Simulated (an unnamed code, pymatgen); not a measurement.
# Which functional gets the lattice constants of ZrP₂ right?

ZrP₂ (space group Pnma, No. 62); a = 6.505 Å, b = 3.517 Å and c = 8.757 Å, as measured (Zeitschrift fuer Kristallographie 209, 370 (1994)). The cell and the atoms were relaxed at zero pressure with five functionals in the unnamed code.

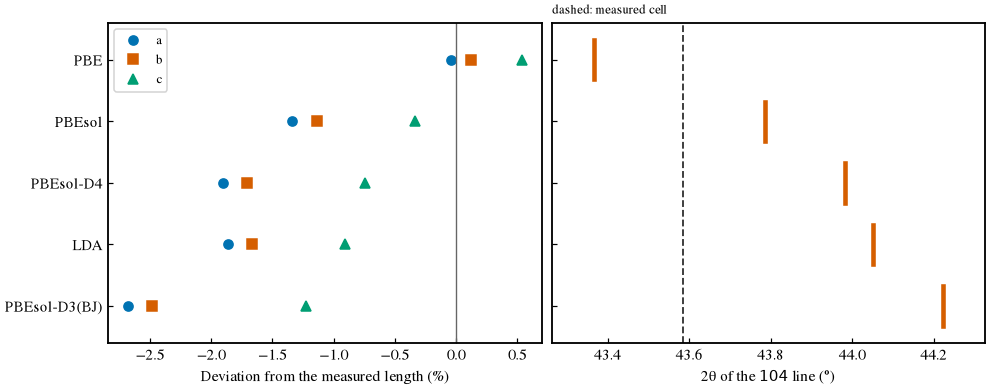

The volume deviates by −6.3 % with PBEsol-D3(BJ), the smallest cell, to +0.6 % with PBE, the largest. LDA, PBEsol and PBE follow in their usual order: LDA binds most strongly, PBE least. The dispersion correction in PBEsol-D3(BJ) makes the cell's volume 3.6 % smaller than with PBEsol alone. In a powder pattern that matters: with Cu Kα₁ radiation (1.5406 Å) the (104) line stands at 43.58° for the measured cell and between 43.37° and 44.22° for the computed ones. The computed cells leave out thermal expansion and zero-point motion, which usually make a real cell slightly larger; the temperature of the measurement isn't recorded.

| functional | a (Å) | b (Å) | c (Å) | volume (%) |
| --- | --- | --- | --- | --- |
| measured | 6.505 | 3.517 | 8.757 |  |
| PBEsol-D3(BJ) | 6.330 | 3.430 | 8.650 | −6.3 |
| LDA | 6.384 | 3.458 | 8.677 | −4.4 |
| PBEsol-D4 | 6.381 | 3.457 | 8.692 | −4.3 |
| PBEsol | 6.418 | 3.477 | 8.727 | −2.8 |
| PBE | 6.502 | 3.521 | 8.804 | +0.6 |

What the underlying runs cost (ZrP2), all on 4 threads of Arm Neoverse V2, shared host:

| program | run | level | atoms | k-mesh | cutoff | wall time |
| --- | --- | --- | --- | --- | --- | --- |
| pymatgen | X-ray powder pattern | – | – | – | – | 1.6 s |
| unnamed code | cell relaxation | PBEsol | 12 | 5×9×4 | 420 eV | 41 s |
| unnamed code | cell relaxation | PBEsol-D4 | 12 | 5×9×4 | 420 eV | 48 s |
| unnamed code | cell relaxation | PBEsol-D3(BJ) | 12 | 5×9×4 | 420 eV | 47 s |
| unnamed code | cell relaxation | LDA | 12 | 5×9×4 | 420 eV | 44 s |
| unnamed code | cell relaxation | PBE | 12 | 5×9×4 | 420 eV | 43 s |
